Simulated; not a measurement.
# CdAg: how the settings move a relaxation

How sensitive is a relaxation of CdAg to its settings? A reference run comes first, then one run with altered input.

Method: reference: DFT, PBEsol, PAW with the program's default frozen-core files, scalar-relativistic; relaxation of cell and atoms.

### 1 The structure to begin with

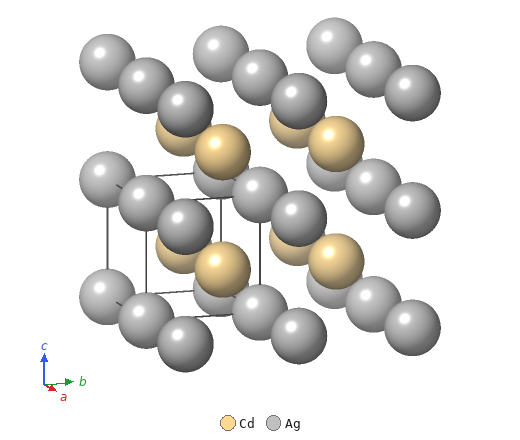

Start, viewed slightly off an axis; cadmium orange, silver light grey. 2×2×2 cells are drawn. Atoms on the faces are drawn again on the opposite ones.

Coordinates:

```
CELL_PARAMETERS angstrom
3.33000 0.00000 0.00000
0.00000 3.33000 0.00000
0.00000 0.00000 3.33000
ATOMIC_POSITIONS crystal
Cd 0.50000 0.50000 0.50000
Ag 0.00000 0.00000 0.00000
```

### 2 The reference run

Contents of input.yaml:

```yaml
crystal:
  lattice:
    - [3.33, 0.0, 0.0]
    - [0.0, 3.33, 0.0]
    - [0.0, 0.0, 3.33]
  atoms:
    - { symbol: Cd, position: [0.5, 0.5, 0.5] }
    - { symbol: Ag, position: [0.0, 0.0, 0.0] }
kpoints:
  mp_grid: { grid: [10, 10, 10] }
scf:
  occupations: { method: fermi_dirac, width: 0.08 }
hamiltonian:
  xc: pbesol
  pseudopotentials: { kind: paw }
relax:
  f_tol: 0.002
  max_steps: 80
  cell: {}
output:
  forces: true
  stress: true
```

Run with:

```sh
$ dft run input.yaml --threads 1 --pin off --max-ram 3072MiB --backend cpu --events-out ev --progress --plain --runs-dir out
```

Excerpt of the output:

```text
[...]
Basis set: ecut = 420 eV, 739 PW (Γ), exchange–correlation on 48×48×48 points (8 copies of the dense FFT grid, shifted against one another)
[...]
k-points: 56 of 1000
[...]
SCF iter   1: F=—  HF=-15706.469353 eV  |F-HF|=—  |Δ(HF+E_count)|=         —  Δρ=7.24e-3  dr2=1.55e-2  ethr=1.77e-3  ⟨swp⟩=5.7  Hψ=5216  notcnv=0
preconditioner: auto → Kerker (q_TF=auto, 2.753 Å⁻¹)  [metal: Δε(μ)=0.073 eV  Ē_g=12.841 eV  σ=0.080 eV  W_gap=0.21  n_scr=18 (ndim 8)  ℏωp=29.3 eV  f_vac=0.000  D(μ)=0.65/eV (n_scr^D=0)]
SCF iter   2: F=—  HF=-15706.465389 eV  |F-HF|=—  |Δ(HF+E_count)|=   3.96e-3  Δρ=2.08e-3  dr2=1.12e-3  ethr=3.97e-5  ⟨swp⟩=2.8  Hψ=2603  notcnv=0
[...]
relax step   1: F+E_penalty+E_count = -15706.46510565 eV  Δ(F+E_penalty+E_count) = +0.000e0 eV  max|allowed force component| = 3.261e-29 eV/Å  Δτ_max = 0.0000 Å  P = -1.787 GPa  Ω = 36.926 Å³  (6 SCF iters, dr2 threshold 1.00e-7 eV, accepted)
[...]
relax step   2: F+E_penalty+E_count = -15706.46538398 eV  Δ(F+E_penalty+E_count) = -2.783e-4 eV  max|allowed force component| = 9.664e-30 eV/Å  Δτ_max = 0.0000 Å  P = +1.978 GPa  Ω = 35.521 Å³  energy of the carried Pulay correction = +4.045e-4 eV  (6 SCF iter
[...]
relax step   3: F+E_penalty+E_count = -15706.46935186 eV  Δ(F+E_penalty+E_count) = -4.246e-3 eV  max|allowed force component| = 6.114e-30 eV/Å  Δτ_max = 0.0000 Å  P = -0.085 GPa  Ω = 36.246 Å³  energy of the carried Pulay correction = +1.940e-4 eV  (9 SCF iter
[...]
relax step   4: F+E_penalty+E_count = -15706.46936997 eV  Δ(F+E_penalty+E_count) = -1.811e-5 eV  max|allowed force component| = 7.363e-30 eV/Å  Δτ_max = 0.0000 Å  P = +0.004 GPa  Ω = 36.212 Å³  energy of the carried Pulay correction = +2.036e-4 eV  (4 SCF iter
[...]
SCF iter   4: F=—  HF=-15706.469150 eV  |F-HF|=—  |Δ(HF+E_count)|=  4.27e-10  Δρ=6.41e-7  dr2=6.72e-11  ethr=1.10e-11  ⟨swp⟩=2.3  Hψ=2067  notcnv=0
SCF iter   5: F=-15706.469150 eV  HF=-15706.469150 eV  |F-HF|=5.46e-12  |Δ(HF+E_count)|=  2.00e-11  Δρ=2.51e-7  dr2=1.34e-11  ethr=1.00e-12  ⟨swp⟩=4.9  Hψ=5201  notcnv=0
[...]
relax step   5: F+E_penalty+E_count = -15706.46914972 eV  Δ(F+E_penalty+E_count) = +2.203e-4 eV  max|allowed force component| = 9.729e-30 eV/Å  Δτ_max = 0.0000 Å  P = +0.009 GPa  Ω = 36.212 Å³  stress off target by 8.88e-3 GPa  SCF on the basis re-selected at 
[...]
SCF converged after 5 iterations
Free energy (F): -15706.469150 eV
[...]
E sigma→0 (E₀):  -15706.462679 eV
[...]
Fermi energy:    17.129016 eV
[...]
  P = ⅓ Tr σ = 0.0089 GPa (0.089 kbar)
--- Relaxed structure (4 steps of the walk, 3 accepted, 1 SCFs on fresh bases) ---
[...]
```

It took 7.2 s on 1 thread of Intel Xeon Platinum 8488C (Sapphire Rapids), shared host; peak memory 0.4 GiB.

### 3 Changed: mp_grid.grid [3, 3, 3]

input.yaml: that of step 2 with these lines changed.

```diff
@@ -9,3 +9,3 @@
 kpoints:
-  mp_grid: { grid: [10, 10, 10] }
+  mp_grid: { grid: [3, 3, 3] }
 scf:
```

Run with:

```sh
$ dft run input.yaml --threads 1 --pin off --max-ram 3072MiB --backend cpu --events-out ev --progress --plain --runs-dir out
```

Log:

```text
Engine: dft
Pseudopotentials: kind: paw
Pseudopotential: Cd, paw, valence charge 20, recommended cutoff 420 eV (normal), Cd.paw
Pseudopotential: Ag, paw, valence charge 19, recommended cutoff 420 eV (normal), Ag.paw
Functional definition: PBEsol
  exchange = pbesol_x
  correlation = pbesol_c
Crystal: 2 atoms, lattice volume = 36.926 Å³
Basis set: ecut = 420 eV, 739 PW (Γ), exchange–correlation on 48×48×48 points (8 copies of the dense FFT grid, shifted against one another)
Bands: 24, of which v1, the nominal top of the filled ones, is band 20 counted from 1 (19 counted from 0)
Symmetry: 48 space group operations
Space group: Pm-3m (ITA 221), of the structure as read, at distance tolerance 3.3e-5 Å
k-points: 4 of 27
Non-local potential: Cd, projectors of the file, l = 0: 3, l = 1: 2, l = 2: 2, l = 3: 1
Non-local potential: Ag, projectors of the file, l = 0: 3, l = 1: 2, l = 2: 2, l = 3: 1
PAW form: soft (Blöchl's): semilocal exchange-correlation on the pseudo side does not see the compensation charge
PAW frozen core: Cd, regenerated for the run's functional, and the local potential with it (the file was generated under x = pbe(κ = 0.804, μ = 0.2195149727645171), c = pbe(β = 0.06672455060314922))
PAW frozen core: Ag, regenerated for the run's functional, and the local potential with it (the file was generated under x = pbe(κ = 0.804, μ = 0.2195149727645171), c = pbe(β = 0.06672455060314922))
PAW one-centre angular grid: Cd, 590 points (default); XC on 64 Gauss nodes
PAW one-centre angular grid: Ag, 590 points (default); XC on 64 Gauss nodes
Initial density: superposition of atomic densities (neutral atoms: chi_scale 0, normalization atom), corrected by the library's trained network
Initial wavefunctions: pseudopotential atomic-orbital guess
Functional: x = pbesol(κ = 0.804, μ = 0.12345679012345678), c = pbesol(β = 0.046)
SCF iter   1: F=—  HF=-15706.181105 eV  |F-HF|=—  |Δ(HF+E_count)|=         —  Δρ=9.04e-3  dr2=2.68e-2  ethr=1.77e-3  ⟨swp⟩=5.5  Hψ=367  notcnv=0
preconditioner: auto → Resta (q_TF=auto, 2.753 Å⁻¹)  ε∞=6.1  [insulator: Δε(μ)=1.854 eV  Ē_g=12.976 eV  σ=0.080 eV  W_gap=0.63  n_scr=18 (ndim 8)  ℏωp=29.3 eV  f_vac=0.000  D(μ)=2.60/eV (n_scr^D=26)  ε∞_Penn≈6.1]
SCF iter   2: F=—  HF=-15706.174111 eV  |F-HF|=—  |Δ(HF+E_count)|=   6.99e-3  Δρ=2.12e-3  dr2=1.01e-3  ethr=6.88e-5  ⟨swp⟩=3.0  Hψ=194  notcnv=0  defer=1
SCF iter   3: F=—  HF=-15706.173873 eV  |F-HF|=—  |Δ(HF+E_count)|=   2.38e-4  Δρ=9.61e-4  dr2=1.56e-4  ethr=2.59e-6  ⟨swp⟩=2.0  Hψ=113  notcnv=0  defer=1
SCF iter   4: F=—  HF=-15706.173852 eV  |F-HF|=—  |Δ(HF+E_count)|=   2.08e-5  Δρ=2.20e-4  dr2=9.57e-6  ethr=4.00e-7  ⟨swp⟩=2.2  Hψ=159  notcnv=0  defer=1
SCF iter   5: F=—  HF=-15706.173893 eV  |F-HF|=—  |Δ(HF+E_count)|=   4.11e-5  Δρ=5.02e-5  dr2=4.47e-7  ethr=2.45e-8  ⟨swp⟩=2.8  Hψ=182  notcnv=0  defer=1
SCF iter   6: F=-15706.173893 eV  HF=-15706.173893 eV  |F-HF|=4.88e-9  |Δ(HF+E_count)|=   1.46e-7  Δρ=8.57e-6  dr2=1.73e-8  ethr=2.56e-10  ⟨swp⟩=4.0  Hψ=303  notcnv=0
SCF 1 converged in 6 iterations: F = -15706.173893 eV  dr2 = 1.73e-8
relax step   1: F+E_penalty+E_count = -15706.17389320 eV  Δ(F+E_penalty+E_count) = +0.000e0 eV  max|allowed force component| = 1.591e-29 eV/Å  Δτ_max = 0.0000 Å  P = -1.948 GPa  Ω = 36.926 Å³  (6 SCF iters, dr2 threshold 1.00e-7 eV, accepted)
Crystal: 2 atoms, lattice volume = 35.396 Å³
Initial density: handed on by an earlier stage of this run
Initial wavefunctions: those handed on with the density
iter 1 solved again at ethr=2.26e-5 eV; its pass at ethr=3.10e-3 eV (dr2=8.81e-3 eV) is discarded
SCF iter   1: F=—  HF=-15706.176005 eV  |F-HF|=—  |Δ(HF+E_count)|=         —  Δρ=4.40e-3  dr2=8.92e-3  ethr=2.26e-5  ⟨swp⟩=1.0  Hψ=472  notcnv=0
preconditioner: auto → Resta (q_TF=auto, 2.773 Å⁻¹)  ε∞=6.0  [insulator: Δε(μ)=2.054 eV  Ē_g=13.356 eV  σ=0.080 eV  W_gap=0.63  n_scr=18 (ndim 8)  ℏωp=29.9 eV  f_vac=0.000  D(μ)=2.60/eV (n_scr^D=26)  ε∞_Penn≈6.0]
SCF iter   2: F=—  HF=-15706.173698 eV  |F-HF|=—  |Δ(HF+E_count)|=   2.31e-3  Δρ=1.48e-3  dr2=5.64e-4  ethr=2.26e-5  ⟨swp⟩=2.0  Hψ=118  notcnv=0
SCF iter   3: F=—  HF=-15706.173547 eV  |F-HF|=—  |Δ(HF+E_count)|=   1.52e-4  Δρ=7.24e-4  dr2=1.35e-4  ethr=1.45e-6  ⟨swp⟩=1.0  Hψ=96  notcnv=0
SCF iter   4: F=—  HF=-15706.173509 eV  |F-HF|=—  |Δ(HF+E_count)|=   3.74e-5  Δρ=1.25e-4  dr2=3.09e-6  ethr=3.46e-7  ⟨swp⟩=2.0  Hψ=164  notcnv=0
SCF iter   5: F=—  HF=-15706.173509 eV  |F-HF|=—  |Δ(HF+E_count)|=   2.77e-8  Δρ=3.74e-5  dr2=2.25e-7  ethr=7.93e-9  ⟨swp⟩=2.2  Hψ=152  notcnv=0
SCF iter   6: F=-15706.173509 eV  HF=-15706.173509 eV  |F-HF|=7.69e-9  |Δ(HF+E_count)|=   4.13e-8  Δρ=7.57e-6  dr2=1.69e-8  ethr=5.13e-10  ⟨swp⟩=4.0  Hψ=288  notcnv=0
SCF 2 converged in 6 iterations: F = -15706.173509 eV  dr2 = 1.69e-8
relax step   2: F+E_penalty+E_count = -15706.17350918 eV  Δ(F+E_penalty+E_count) = +3.840e-4 eV  max|allowed force component| = 3.471e-29 eV/Å  Δτ_max = 0.0000 Å  P = +2.315 GPa  Ω = 35.396 Å³  energy of the carried Pulay correction = +4.393e-4 eV  (6 SCF iters, dr2 threshold 2.00e-7 eV, rejected (line search))
Crystal: 2 atoms, lattice volume = 36.211 Å³
iter 1 solved again at ethr=6.37e-6 eV; its pass at ethr=3.10e-3 eV (dr2=2.49e-3 eV) is discarded
SCF iter   1: F=—  HF=-15706.179521 eV  |F-HF|=—  |Δ(HF+E_count)|=         —  Δρ=2.36e-3  dr2=2.65e-3  ethr=6.37e-6  ⟨swp⟩=1.8  Hψ=484  notcnv=0
preconditioner: auto → Resta (q_TF=auto, 2.762 Å⁻¹)  ε∞=6.0  [insulator: Δε(μ)=1.915 eV  Ē_g=13.221 eV  σ=0.080 eV  W_gap=0.63  n_scr=18 (ndim 8)  ℏωp=29.6 eV  f_vac=0.000  D(μ)=2.60/eV (n_scr^D=26)  ε∞_Penn≈6.0]
SCF iter   2: F=—  HF=-15706.178844 eV  |F-HF|=—  |Δ(HF+E_count)|=   6.77e-4  Δρ=8.10e-4  dr2=1.77e-4  ethr=6.37e-6  ⟨swp⟩=2.0  Hψ=117  notcnv=0
SCF iter   3: F=—  HF=-15706.178792 eV  |F-HF|=—  |Δ(HF+E_count)|=   5.15e-5  Δρ=3.95e-4  dr2=4.19e-5  ethr=4.53e-7  ⟨swp⟩=1.0  Hψ=96  notcnv=0
SCF iter   4: F=—  HF=-15706.178809 eV  |F-HF|=—  |Δ(HF+E_count)|=   1.70e-5  Δρ=6.80e-5  dr2=9.64e-7  ethr=1.08e-7  ⟨swp⟩=2.0  Hψ=166  notcnv=0
SCF iter   5: F=—  HF=-15706.178757 eV  |F-HF|=—  |Δ(HF+E_count)|=   5.23e-5  Δρ=2.04e-5  dr2=6.97e-8  ethr=2.47e-9  ⟨swp⟩=2.5  Hψ=167  notcnv=0
SCF iter   6: F=—  HF=-15706.178757 eV  |F-HF|=—  |Δ(HF+E_count)|=   1.23e-8  Δρ=4.31e-6  dr2=5.58e-9  ethr=1.79e-10  ⟨swp⟩=2.8  Hψ=188  notcnv=0
SCF iter   7: F=—  HF=-15706.178757 eV  |F-HF|=—  |Δ(HF+E_count)|=  9.82e-11  Δρ=5.83e-7  dr2=1.07e-10  ethr=1.43e-11  ⟨swp⟩=2.5  Hψ=145  notcnv=0
SCF iter   8: F=-15706.178757 eV  HF=-15706.178757 eV  |F-HF|=3.64e-12  |Δ(HF+E_count)|=  1.82e-12  Δρ=8.94e-8  dr2=2.12e-12  ethr=1.00e-12  ⟨swp⟩=5.0  Hψ=367  notcnv=0
SCF 3 converged in 8 iterations: F = -15706.178757 eV  dr2 = 2.12e-12
relax step   3: F+E_penalty+E_count = -15706.17875707 eV  Δ(F+E_penalty+E_count) = -4.864e-3 eV  max|allowed force component| = 4.010e-29 eV/Å  Δτ_max = 0.0000 Å  P = -0.100 GPa  Ω = 36.211 Å³  energy of the carried Pulay correction = +2.031e-4 eV  (8 SCF iters, accepted)
Crystal: 2 atoms, lattice volume = 36.173 Å³
iter 1 solved again at ethr=1.02e-8 eV; its pass at ethr=3.10e-3 eV (dr2=3.98e-6 eV) is discarded
SCF iter   1: F=—  HF=-15706.178756 eV  |F-HF|=—  |Δ(HF+E_count)|=         —  Δρ=1.09e-4  dr2=5.67e-6  ethr=1.02e-8  ⟨swp⟩=2.0  Hψ=467  notcnv=0
preconditioner: auto → Resta (q_TF=auto, 2.763 Å⁻¹)  ε∞=6.0  [insulator: Δε(μ)=1.929 eV  Ē_g=13.211 eV  σ=0.080 eV  W_gap=0.63  n_scr=18 (ndim 8)  ℏωp=29.6 eV  f_vac=0.000  D(μ)=2.60/eV (n_scr^D=26)  ε∞_Penn≈6.0]
SCF iter   2: F=—  HF=-15706.178779 eV  |F-HF|=—  |Δ(HF+E_count)|=   2.38e-5  Δρ=3.73e-5  dr2=3.58e-7  ethr=1.02e-8  ⟨swp⟩=2.0  Hψ=120  notcnv=0
SCF iter   3: F=—  HF=-15706.178779 eV  |F-HF|=—  |Δ(HF+E_count)|=   1.04e-7  Δρ=1.80e-5  dr2=9.03e-8  ethr=6.45e-11  ⟨swp⟩=4.0  Hψ=304  notcnv=0
SCF iter   4: F=-15706.178779 eV  HF=-15706.178779 eV  |F-HF|=5.93e-10  |Δ(HF+E_count)|=   2.11e-8  Δρ=3.26e-6  dr2=2.14e-9  ethr=6.45e-11  ⟨swp⟩=4.0  Hψ=327  notcnv=0
SCF 4 converged in 4 iterations: F = -15706.178779 eV  dr2 = 2.14e-9
relax step   4: F+E_penalty+E_count = -15706.17877933 eV  Δ(F+E_penalty+E_count) = -2.225e-5 eV  max|allowed force component| = 1.499e-29 eV/Å  Δτ_max = 0.0000 Å  P = +0.005 GPa  Ω = 36.173 Å³  energy of the carried Pulay correction = +2.140e-4 eV  (4 SCF iters, dr2 threshold 2.51e-8 eV, accepted)
Initial wavefunctions: pseudopotential atomic-orbital guess (no wavefunctions were taken with the density)
iter 1 solved again at ethr=2.34e-9 eV; its pass at ethr=3.10e-3 eV (dr2=9.14e-7 eV) is discarded
SCF iter   1: F=—  HF=-15706.178486 eV  |F-HF|=—  |Δ(HF+E_count)|=         —  Δρ=6.00e-5  dr2=2.38e-7  ethr=2.34e-9  ⟨swp⟩=3.8  Hψ=658  notcnv=0
preconditioner: auto → Resta (q_TF=auto, 2.763 Å⁻¹)  ε∞=6.0  [insulator: Δε(μ)=1.929 eV  Ē_g=13.212 eV  σ=0.080 eV  W_gap=0.63  n_scr=18 (ndim 8)  ℏωp=29.6 eV  f_vac=0.000  D(μ)=2.60/eV (n_scr^D=26)  ε∞_Penn≈6.0]
SCF iter   2: F=—  HF=-15706.178512 eV  |F-HF|=—  |Δ(HF+E_count)|=   2.52e-5  Δρ=2.83e-5  dr2=5.63e-8  ethr=6.11e-10  ⟨swp⟩=2.2  Hψ=162  notcnv=0
SCF iter   3: F=—  HF=-15706.178512 eV  |F-HF|=—  |Δ(HF+E_count)|=   1.74e-8  Δρ=8.00e-6  dr2=4.94e-9  ethr=1.44e-10  ⟨swp⟩=2.0  Hψ=172  notcnv=0
SCF iter   4: F=—  HF=-15706.178512 eV  |F-HF|=—  |Δ(HF+E_count)|=   1.26e-9  Δρ=9.32e-7  dr2=1.26e-10  ethr=1.27e-11  ⟨swp⟩=2.0  Hψ=170  notcnv=0
SCF iter   5: F=-15706.178512 eV  HF=-15706.178512 eV  |F-HF|=1.09e-11  |Δ(HF+E_count)|=  4.91e-11  Δρ=2.70e-7  dr2=1.18e-11  ethr=1.00e-12  ⟨swp⟩=5.0  Hψ=377  notcnv=0
SCF 5 converged in 5 iterations: F = -15706.178512 eV  dr2 = 1.18e-11
relax step   5: F+E_penalty+E_count = -15706.17851152 eV  Δ(F+E_penalty+E_count) = +2.678e-4 eV  max|allowed force component| = 1.525e-29 eV/Å  Δτ_max = 0.0000 Å  P = +0.011 GPa  Ω = 36.173 Å³  stress off target by 1.13e-2 GPa  SCF on the basis re-selected at this cell (its energy is not comparable with the rows above)  (5 SCF iters)
basis re-selected at this cell: Δ(F+E_penalty+E_count) = +2.678e-4 eV, ΔP = +0.007 GPa vs the last step (what re-selecting the basis moved, of the pressure what is left beyond the Pulay correction that the steps carried, after the strain that the cell walked since its last selection, with what the two solves' SCF thresholds leave and, on support functions, any second-order correction that the steps lacked; it is no measure of the basis error at this ecutwfc). This SCF's stress stands 1.13e-2 GPa from its target on what of the cell is left free (relax.cell.stress_tol is 5.00e-2 GPa) and its largest allowed force component is 1.53e-29 eV/Å (relax.f_tol is 2.00e-3 eV/Å): within both
SCF converged after 5 iterations
Free energy (F): -15706.178512 eV
Harris-Foulkes:  -15706.178512 eV  (|F-HF|=1.09e-11)
Internal energy: -15706.131466 eV  (E = F + TS)
E sigma→0 (E₀):  -15706.154989 eV
Entropy (-TS):   -0.047046 eV (-23.523 meV/atom)
Fermi energy:    17.185473 eV
--- Per-component energies (eV) ---
  E_band       = -592.569143
  E_kinetic    = 1032.163260
  E_local      = -4906.964483  (includes V_loc(G=0)·N_el)
  E_nonlocal   = 117.396551
  E_hartree    = 2284.522713
  E_xc         = -360.064390
  E_vxc        = -456.661161  (∫ρ·V_xc dr)
  E_paw        = -7846.447194  (= ΣΔE_a)
  E_vpaw       = -947.548846  (= ΣTr[D̂ρ^β])
  E_aug_tail   = 0.000294  (compensation charges beyond the density's cutoff)
  E_ewald      = -6027.402916
  E_core_change = 0.664699  (= ΣΔE_core)
  E_smearing   = -0.047046  (= −TS)
  E_closure    = -0.000000  (closes the sum)
  Σ components = -15706.178512   (vs F -15706.178512, Δ=0.00e0)
--- Forces (eV/Å), atoms counted from 1 ---
  atom   1  Cd     0.00000000    -0.00000000     0.00000000
  atom   2  Ag    -0.00000000    -0.00000000     0.00000000
  max |Σ_I F_I| component: 2.84e-29 eV/Å
--- Stress (GPa, compression-positive) ---
        0.011320       0.000000      -0.000000
        0.000000       0.011320       0.000000
       -0.000000       0.000000       0.011320
  P = ⅓ Tr σ = 0.0113 GPa (0.113 kbar)
--- Relaxed structure (4 steps of the walk, 3 accepted, 1 SCFs on fresh bases) ---
  F+E_penalty+E_count = -15706.17851152 eV   max|allowed force component| = 1.525e-29 eV/Å   (the final SCF, on the basis selected at the relaxed cell)
  cell:  # Å, volume = 36.1727 Å³
    - [3.3071993830422874, -5.7777898331617076e-34, 6.419766481290786e-35]
    - [-5.7777898331617076e-34, 3.3071993830422874, 6.419766481290786e-35]
    - [0.0, 0.0, 3.3071993830422874]
  atoms:
    - { symbol: Cd, position: [0.5, 0.5, 0.5] }
    - { symbol: Ag, position: [-2.9807399766669025e-46, 4.9313712849268613e-48, 9.363352709384397e-97] }
```

Run time: 2 s. Hardware: 1 thread of Intel Xeon Platinum 8488C (Sapphire Rapids), shared host; peak memory 0.34 GiB.

Changing the k-point mesh moves the energy by +145.3 meV/atom. Sampling errors of the energy have no fixed sign. Cost: 29 SCF cycles against 30, 2 s against 7.2 s. The variant is not converged in its settings.

### 4 All runs together

| run | ending | energy change | pressure (GPa) | gap (eV) | force (eV/Å) | cycles | time |
| --- | --- | --- | --- | --- | --- | --- | --- |
| reference | converged | 0 | 0.0 | 0.00 | 0.00 | 30 | 7.2 s |
| 1: mp_grid.grid [3, 3, 3] | converged | +145.3 meV/atom | 0.0 | 0.00 | 0.00 | 29 | 2 s |

Changing the k-point mesh moves the energy by +145.3 meV/atom. The energy is not variational in the mesh, so the sign tells nothing. Cost: 29 SCF cycles against 30, 2 s against 7.2 s.
